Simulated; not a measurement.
# CaF₂: p-type power factor against doping

Fluorite (CaF₂), cubic, space group Fm3̄m (No. 225), a = 5.462 Å, at 600 K. Bands from Quantum ESPRESSO (PBE, 16 × 16 × 16 k-points) were interpolated to a fine mesh. Transport follows from them with one relaxation time τ for all states and with bands that stay as they are when carriers are added.

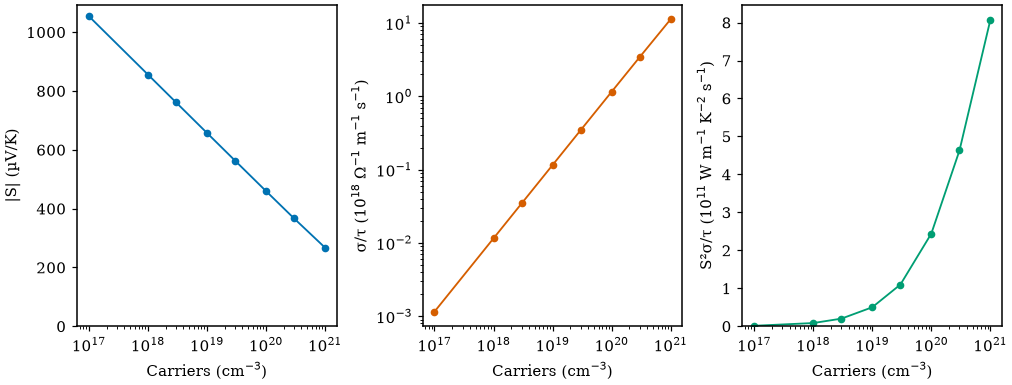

|S| falls with doping while the conductivity rises, so their combination S²σ has a best doping. Here S²σ/τ still rises at 10²¹ cm⁻³, the heaviest doping shown, where |S| is 268 µV/K. To turn this into a power factor one needs τ, which these bands don't give: with τ = 10 fs it would be 81 µW cm⁻¹ K⁻². A crystal with so wide a gap can hardly be doped like this; the curves show what its bands alone would give.

Values given without a source come from calculations.

Wall times in the study that this comes from, which may hold more runs than are used here (Quantum ESPRESSO's pw.x, CaF2, 3 atoms), all on 8 MPI ranks of Intel Xeon 6975P-C (Granite Rapids), shared host:

| run | level | k-mesh | cutoff | dense mesh | runs | wall time |
| --- | --- | --- | --- | --- | --- | --- |
| SCF | PBE | 8×8×8 | 84 Ry | – | 1 | 3.9 s |
| states at fixed density | PBE | 16×16×16 | 84 Ry | 16×16×16 | 1 | 8.7 s |
| bands at fixed density | PBE | – | 84 Ry | – | 7 | 1.3 to 9.4 s each |
| SCF | PBE | 6×6×6 | 84 Ry | – | 4 | 2.6 to 4.3 s each |
| relaxation of atoms | PBE | 6×6×6 | 84 Ry | – | 2 | 12 s each |
| SCF | PBE, spin-orbit | 8×8×8 | 84 Ry | – | 1 | 13 s |
| states at fixed density | PBE, spin-orbit | 14×14×14 | 84 Ry | 14×14×14 | 1 | 26 s |
| bands at fixed density | PBE, spin-orbit | – | 84 Ry | – | 3 | 6.1 to 53 s each |
| SCF | PBE | 8×8×8 | 60 Ry | – | 1 | 3.7 s |
| states at fixed density | PBE | 16×16×16 | 60 Ry | 16×16×16 | 1 | 4.3 s |
| bands at fixed density | PBE | – | 60 Ry | – | 1 | 4.3 s |

Each time is that of one step. Some steps read the files of earlier runs, which need not all be listed here.

[This study's Quantum ESPRESSO runs used version 7.5.]
